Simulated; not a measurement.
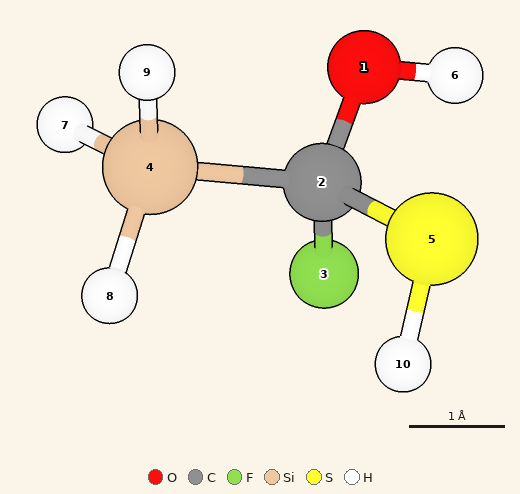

*The starting structure (ball-and-stick view, seen at a tilt; atoms are numbered from 1 in the order of the input).*

CH5FOSSi: geometry relaxation

The run: geometry relaxation of CH5FOSSi. Method and program: RKS PBE0-D4/def2-TZVP.

The geometry: PBE-D4/def2-SVP start. Figures and captions count atoms from 1; the log counts them from 0 in places.

## What the program printed
```
Functional definition: PBE0
  name "PBE0"
  cite "Adamo & Barone, J. Chem. Phys. 110, 6158 (1999) doi:10.1063/1.478522"
  cite "Perdew, Burke & Ernzerhof, Phys. Rev. Lett. 77, 3865 (1996) doi:10.1103/PhysRevLett.77.3865"
  parent pbe
  parameter a = 0.25
  parameter kappa = 0.804
  parameter beta = 0.06672455060314922
  exchange = (1 - a)*pbe_x(kappa = kappa, mu = beta*pi^2/3) + a*exact_x
  correlation = pbe_c(beta = beta)
1246 factors; their error is unknown
mean field evaluation 1: about -24581.5624 eV, gradient 4.5e1 eV
mean field evaluation 2: about -24578.1720 eV, gradient 6.3e1 eV
mean field evaluation 4: about -24584.7680 eV, gradient 2.6e0 eV
mean field evaluation 8: about -24584.7780 eV, gradient 3.3e-2 eV
mean field evaluation 16: about -24584.8469 eV, gradient 9.7e-5 eV
mean field -24584.84694298 eV, -903.4764609469 hartree, gradient 2.1e-5 eV, S^2 0.000000; 0 other end points of the search recorded, 0 dependent functions left out
the calculation of the forces begins
reference -24584.84697408 eV, -903.4764620895 hartree; 29, 29 occupied and 168, 168 virtual orbitals, 1246 factors
relax step   1: F+E_penalty+E_count = -24585.04512415 eV  Δ(F+E_penalty+E_count) = +0.000e0 eV  max|allowed force component| = 7.905e-1 eV/Å  Δτ_max = 0.0000 Å  (29 SCF iters, accepted)
these checks for a lower state are left out or cut short: starts, cluster_reference, orbital_swaps, neighbouring_geometries, increment
1246 factors; their error is unknown
mean field -24584.88251450 eV, -903.4777681758 hartree, gradient 2.1e-5 eV, S^2 0.000000; 0 other end points of the search recorded, 0 dependent functions left out
the calculation of the forces begins
reference -24584.88254548 eV, -903.4777693143 hartree; 29, 29 occupied and 168, 168 virtual orbitals, 1246 factors
relax step   2: F+E_penalty+E_count = -24585.08156501 eV  Δ(F+E_penalty+E_count) = -3.644e-2 eV  max|allowed force component| = 3.329e-1 eV/Å  Δτ_max = 0.0325 Å  (33 SCF iters, accepted)
these checks for a lower state are left out or cut short: starts, cluster_reference, orbital_swaps, neighbouring_geometries, increment
1246 factors; their error is unknown
mean field evaluation 32: about -24584.8888 eV, gradient 2.1e-5 eV
mean field -24584.88879004 eV, -903.4779987979 hartree, gradient 2.1e-5 eV, S^2 0.000000; 0 other end points of the search recorded, 0 dependent functions left out
the calculation of the forces begins
reference -24584.88882095 eV, -903.4779999336 hartree; 29, 29 occupied and 168, 168 virtual orbitals, 1246 factors
relax step   3: F+E_penalty+E_count = -24585.08842364 eV  Δ(F+E_penalty+E_count) = -6.859e-3 eV  max|allowed force component| = 7.697e-2 eV/Å  Δτ_max = 0.0399 Å  (31 SCF iters, accepted)
these checks for a lower state are left out or cut short: starts, cluster_reference, orbital_swaps, neighbouring_geometries, increment
1246 factors; their error is unknown
mean field -24584.88951272 eV, -903.4780253558 hartree, gradient 2.1e-5 eV, S^2 0.000000; 0 other end points of the search recorded, 0 dependent functions left out
the calculation of the forces begins
reference -24584.88954363 eV, -903.4780264918 hartree; 29, 29 occupied and 168, 168 virtual orbitals, 1246 factors
relax step   4: F+E_penalty+E_count = -24585.08922121 eV  Δ(F+E_penalty+E_count) = -7.976e-4 eV  max|allowed force component| = 4.273e-2 eV/Å  Δτ_max = 0.0262 Å  (31 SCF iters, accepted)
these checks for a lower state are left out or cut short: starts, cluster_reference, orbital_swaps, neighbouring_geometries, increment
1246 factors; their error is unknown
mean field -24584.88960413 eV, -903.4780287152 hartree, gradient 2.1e-5 eV, S^2 0.000000; 0 other end points of the search recorded, 0 dependent functions left out
the calculation of the forces begins
reference -24584.88963507 eV, -903.4780298519 hartree; 29, 29 occupied and 168, 168 virtual orbitals, 1246 factors
relax step   5: F+E_penalty+E_count = -24585.08933960 eV  Δ(F+E_penalty+E_count) = -1.184e-4 eV  max|allowed force component| = 5.545e-2 eV/Å  Δτ_max = 0.0279 Å  (31 SCF iters, accepted)
these checks for a lower state are left out or cut short: starts, cluster_reference, orbital_swaps, neighbouring_geometries, increment
1246 factors; their error is unknown
mean field -24584.88982641 eV, -903.4780368838 hartree, gradient 2.1e-5 eV, S^2 0.000000; 0 other end points of the search recorded, 0 dependent functions left out
the calculation of the forces begins
reference -24584.88985735 eV, -903.4780380208 hartree; 29, 29 occupied and 168, 168 virtual orbitals, 1246 factors
relax step   6: F+E_penalty+E_count = -24585.08956230 eV  Δ(F+E_penalty+E_count) = -2.227e-4 eV  max|allowed force component| = 6.198e-3 eV/Å  Δτ_max = 0.0060 Å  (33 SCF iters, accepted)
these checks for a lower state are left out or cut short: starts, cluster_reference, orbital_swaps, neighbouring_geometries, increment
1246 factors; their error is unknown
mean field -24584.88983685 eV, -903.4780372675 hartree, gradient 2.1e-5 eV, S^2 0.000000; 0 other end points of the search recorded, 0 dependent functions left out
the calculation of the forces begins
reference -24584.88986779 eV, -903.4780384045 hartree; 29, 29 occupied and 168, 168 virtual orbitals, 1246 factors
relax step   7: F+E_penalty+E_count = -24585.08957009 eV  Δ(F+E_penalty+E_count) = -7.788e-6 eV  max|allowed force component| = 2.575e-3 eV/Å  Δτ_max = 0.0009 Å  (33 SCF iters, accepted)
1246 factors; their error is unknown
mean field evaluation 64: about -24584.8898 eV, gradient 9.6e-5 eV
```

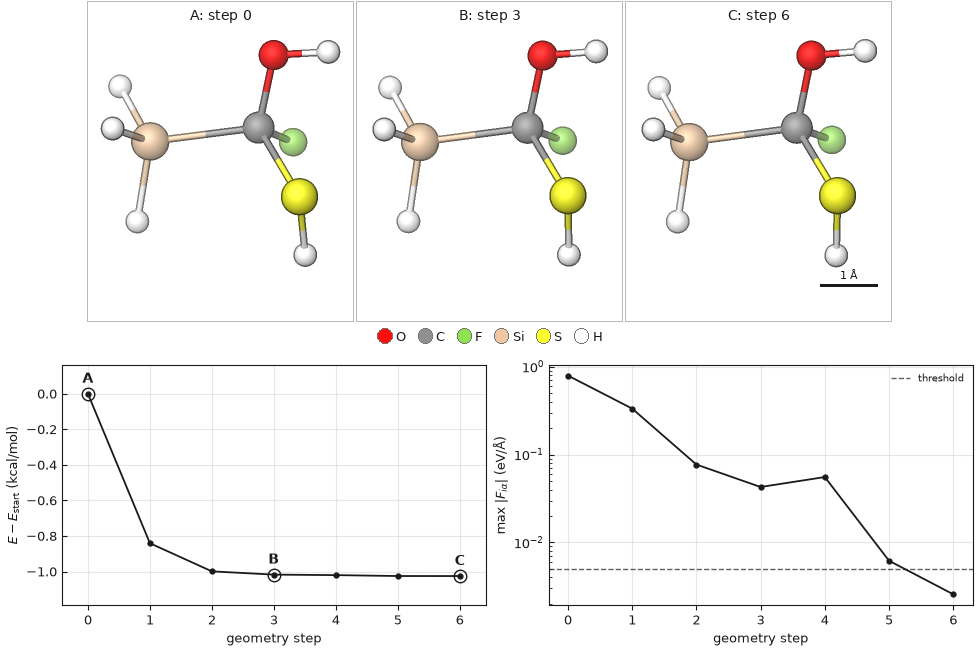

*Frames of the relaxation (ball-and-stick view, seen at a tilt) above the curves, on which the letters mark them (the first geometry is step 0 here and step 1 in the log).*

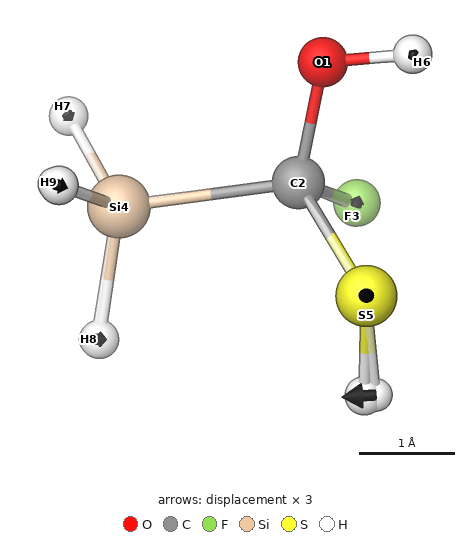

*Start (faint) and end (solid) with the displacements as black arrows, magnified 3 times (ball-and-stick view, seen at a tilt). The two geometries are laid on each other by the best rigid fit.*

The largest move after the best rigid fit is that of H10, 0.12 Å. By element the largest moves are H 0.12 Å, S 0.05 Å, F 0.04 Å, Si 0.02 Å, O 0.01 Å, C 0.01 Å. Distances before and after: C2–S5 1.875 → 1.835 Å, S5–H10 1.361 → 1.342 Å, Si4–H7 1.503 → 1.484 Å, O1–H6 0.983 → 0.967 Å. After 6 geometry steps the energy has fallen by 1.02 kcal/mol. The largest force component goes from 0.79 to 0.0026 eV/Å. (Atoms are counted from 1 in the order of the input.)

```
mean field -24584.88983685 eV, -903.4780372675 hartree, gradient 2.1e-5 eV, S^2 0.000000; 1 other end points of the search recorded, 0 dependent functions left out
the calculation of the forces begins
reference -24584.88986779 eV, -903.4780384045 hartree; 29, 29 occupied and 168, 168 virtual orbitals, 1246 factors
Total energy: -24585.08960103 eV, -903.4853784656 hartree
Atom 0 at    -1.060425     1.297342     0.431911 Å, force    -0.002001    -0.000214     0.000886 eV/Å
Atom 1 at     0.019483     0.585524    -0.008423 Å, force    -0.000538     0.000122     0.002575 eV/Å
Atom 2 at     0.515323     1.148369    -1.176864 Å, force    -0.000152     0.000255    -0.001326 eV/Å
Atom 3 at    -0.491711    -1.229278    -0.347752 Å, force     0.001206     0.000759    -0.000053 eV/Å
Atom 4 at     1.343292     0.680155     1.259435 Å, force     0.000427    -0.000436    -0.001250 eV/Å
Atom 5 at    -0.770151     2.181897     0.694863 Å, force     0.001684    -0.000487    -0.001065 eV/Å
Atom 6 at    -1.529551    -1.262292    -1.408463 Å, force     0.000537     0.000006    -0.000023 eV/Å
Atom 7 at     0.728533    -1.942856    -0.795694 Å, force    -0.000148    -0.000053     0.000227 eV/Å
Atom 8 at    -1.006235    -1.807993     0.914468 Å, force    -0.000652    -0.000071    -0.000405 eV/Å
Atom 9 at     2.334544     0.298031     0.439421 Å, force    -0.000363     0.000119     0.000433 eV/Å
Dipole moment:     0.092249    -0.016225     0.060708 e Å
```

## Trajectory as extended XYZ (Å, eV, eV/Å), 7 frames, from step=1 to step=7
```
10
Properties=species:S:1:pos:R:3:forces:R:3 step=1 energy=-24585.04512
O    -1.0673    1.3058    0.4251    0.6825   0.5500   0.0055
C     0.0146    0.5823   -0.0038    0.2112  -0.1070   0.0671
F     0.5462    1.1209   -1.1850   -0.2498  -0.0861   0.5218
Si   -0.5101   -1.2420   -0.3492   -0.0067  -0.1372  -0.0480
S     1.3583    0.6693    1.3010   -0.0733  -0.0890  -0.7905
H    -0.7459    2.1918    0.7037   -0.3006  -0.6039  -0.1840
H    -1.5607   -1.2688   -1.4238    0.2226   0.0392   0.2390
H     0.7115   -1.9786   -0.8154   -0.2448   0.1840   0.1186
H    -1.0402   -1.8470    0.9163    0.1293   0.1711  -0.2559
H     2.3768    0.4152    0.4339   -0.3706   0.0791   0.3262
10
Properties=species:S:1:pos:R:3:forces:R:3 step=2 energy=-24585.08157
O    -1.0610    1.3028    0.4215    0.1942   0.1363   0.0007
C     0.0113    0.5727   -0.0054    0.2462   0.0653   0.0676
F     0.5406    1.1267   -1.1710   -0.1251  -0.0696   0.1650
Si   -0.5049   -1.2434   -0.3512   -0.0055   0.0381   0.0146
S     1.3448    0.6630    1.2840   -0.0749  -0.0674  -0.3329
H    -0.7443    2.1792    0.6981   -0.1102  -0.1809  -0.0538
H    -1.5490   -1.2579   -1.4123    0.0584  -0.0165   0.0551
H     0.7151   -1.9618   -0.8046   -0.0688   0.0403   0.0218
H    -1.0235   -1.8249    0.9135    0.0286   0.0304  -0.0720
H     2.3539    0.3925    0.4302   -0.1430   0.0242   0.1340
10
Properties=species:S:1:pos:R:3:forces:R:3 step=3 energy=-24585.08842
O    -1.0583    1.2996    0.4219   -0.0157  -0.0009   0.0251
C     0.0174    0.5787   -0.0057    0.0770  -0.0492  -0.0285
F     0.5300    1.1342   -1.1716    0.0013   0.0055   0.0193
Si   -0.4981   -1.2331   -0.3480   -0.0128   0.0048  -0.0018
S     1.3398    0.6603    1.2719   -0.0454   0.0273  -0.0290
H    -0.7560    2.1763    0.6946   -0.0146   0.0492   0.0196
H    -1.5382   -1.2606   -1.4051   -0.0157  -0.0006  -0.0160
H     0.7173   -1.9478   -0.8012    0.0252  -0.0137  -0.0054
H    -1.0123   -1.8134    0.9125   -0.0049  -0.0067   0.0187
H     2.3415    0.3547    0.4336    0.0056  -0.0157  -0.0019
10
Properties=species:S:1:pos:R:3:forces:R:3 step=4 energy=-24585.08922
O    -1.0588    1.2997    0.4243   -0.0301   0.0064   0.0187
C     0.0183    0.5815   -0.0073    0.0427  -0.0130  -0.0133
F     0.5266    1.1404   -1.1726   -0.0032   0.0031  -0.0135
Si   -0.4952   -1.2315   -0.3484   -0.0098  -0.0039   0.0005
S     1.3385    0.6701    1.2663    0.0001   0.0044   0.0012
H    -0.7611    2.1788    0.6964   -0.0071   0.0152   0.0040
H    -1.5363   -1.2622   -1.4055   -0.0027  -0.0007  -0.0054
H     0.7226   -1.9457   -0.8002    0.0074  -0.0027  -0.0024
H    -1.0071   -1.8114    0.9141   -0.0026  -0.0013   0.0044
H     2.3357    0.3293    0.4358    0.0052  -0.0075   0.0059
10
Properties=species:S:1:pos:R:3:forces:R:3 step=5 energy=-24585.08934
O    -1.0608    1.2959    0.4322    0.0276   0.0211  -0.0047
C     0.0207    0.5860   -0.0079   -0.0250  -0.0555  -0.0066
F     0.5186    1.1471   -1.1758   -0.0140   0.0178  -0.0054
Si   -0.4946   -1.2284   -0.3475    0.0308   0.0047  -0.0004
S     1.3454    0.6769    1.2587   -0.0182   0.0172   0.0331
H    -0.7723    2.1813    0.6940   -0.0003   0.0051   0.0035
H    -1.5312   -1.2648   -1.4093   -0.0011   0.0070   0.0000
H     0.7282   -1.9380   -0.7938   -0.0018  -0.0132  -0.0036
H    -1.0088   -1.8085    0.9141   -0.0020   0.0025   0.0021
H     2.3380    0.3016    0.4382    0.0039  -0.0068  -0.0179
10
Properties=species:S:1:pos:R:3:forces:R:3 step=6 energy=-24585.08956
O    -1.0606    1.2976    0.4317    0.0022  -0.0001  -0.0028
C     0.0197    0.5859   -0.0085   -0.0062  -0.0056   0.0043
F     0.5161    1.1485   -1.1768   -0.0026   0.0034  -0.0019
Si   -0.4913   -1.2292   -0.3478   -0.0001   0.0031   0.0005
S     1.3430    0.6802    1.2595    0.0034   0.0000  -0.0002
H    -0.7708    2.1822    0.6951    0.0026  -0.0034  -0.0023
H    -1.5297   -1.2627   -1.4079    0.0002   0.0008  -0.0009
H     0.7285   -1.9432   -0.7965   -0.0004   0.0017   0.0018
H    -1.0057   -1.8077    0.9146    0.0002  -0.0004  -0.0003
H     2.3339    0.2974    0.4394    0.0004   0.0005   0.0018
10
Properties=species:S:1:pos:R:3:forces:R:3 step=7 energy=-24585.08957
O    -1.0604    1.2973    0.4319   -0.0020  -0.0002   0.0009
C     0.0195    0.5855   -0.0084   -0.0005   0.0001   0.0026
F     0.5153    1.1484   -1.1769   -0.0002   0.0003  -0.0013
Si   -0.4917   -1.2293   -0.3478    0.0012   0.0008  -0.0001
S     1.3433    0.6802    1.2594    0.0004  -0.0004  -0.0013
H    -0.7702    2.1819    0.6949    0.0017  -0.0005  -0.0011
H    -1.5296   -1.2623   -1.4085    0.0005   0.0000   0.0000
H     0.7285   -1.9429   -0.7957   -0.0001  -0.0001   0.0002
H    -1.0062   -1.8080    0.9145   -0.0007  -0.0001  -0.0004
H     2.3345    0.2980    0.4394   -0.0004   0.0001   0.0004
```

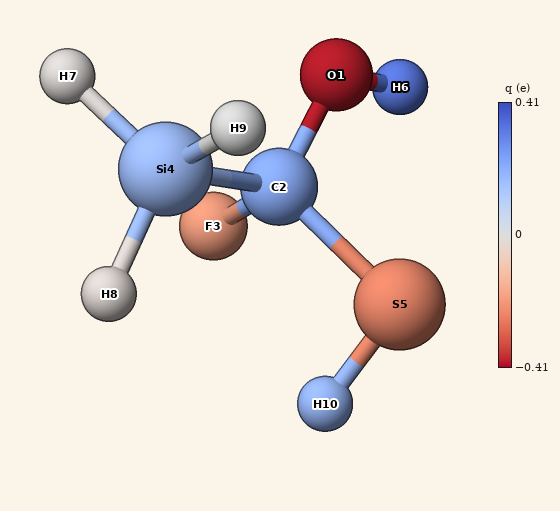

*Mulliken charges, as the colour of each atom (ball-and-stick view, seen at a tilt; atoms are numbered from 1 in the order of the input).*

By element: O −0.39, C +0.20, F −0.19, Si +0.15, S −0.23 and H −0.02 to +0.32 e.

This output came from the following input.

## Input file
```yaml
crystal:
  periodic: [false, false, false]
  atoms:
    - {symbol: O, position_ang: [-1.067338, 1.305819, 0.425063]}
    - {symbol: C, position_ang: [0.014608, 0.582291, -0.003758]}
    - {symbol: F, position_ang: [0.546187, 1.120893, -1.185031]}
    - {symbol: Si, position_ang: [-0.510124, -1.241979, -0.349204]}
    - {symbol: S, position_ang: [1.358335, 0.669343, 1.301019]}
    - {symbol: H, position_ang: [-0.745928, 2.191783, 0.703720]}
    - {symbol: H, position_ang: [-1.560679, -1.268849, -1.423811]}
    - {symbol: H, position_ang: [0.711477, -1.978616, -0.815360]}
    - {symbol: H, position_ang: [-1.040220, -1.847027, 0.916325]}
    - {symbol: H, position_ang: [2.376782, 0.415242, 0.433938]}
basis:
  gaussian: {orbitals: def2-TZVP}
hamiltonian: {xc: pbe0, dispersion: d4}
relax: {f_tol: 0.005, max_steps: 150}
```

Launched with:
```bash
dft run in.yaml --threads 4 --pin off --events-out ev --progress --plain --max-ram 10444MiB
```

## Key numbers

```csv
quantity,value
outcome,converged
total energy,−24585.0896 eV
mean-field energy,−24584.8899 eV
dispersion energy,−0.1997 eV
SCF solution under orbital rotations,stable
largest force (length of the vector) at the end,0.003 eV/Å
dipole moment,0.54 D
hardware,"4 threads of Arm Neoverse V2, 23 GiB of memory available, shared host"
wall time,22 s (CPU time 82 s)
peak memory,0.53 GiB
```
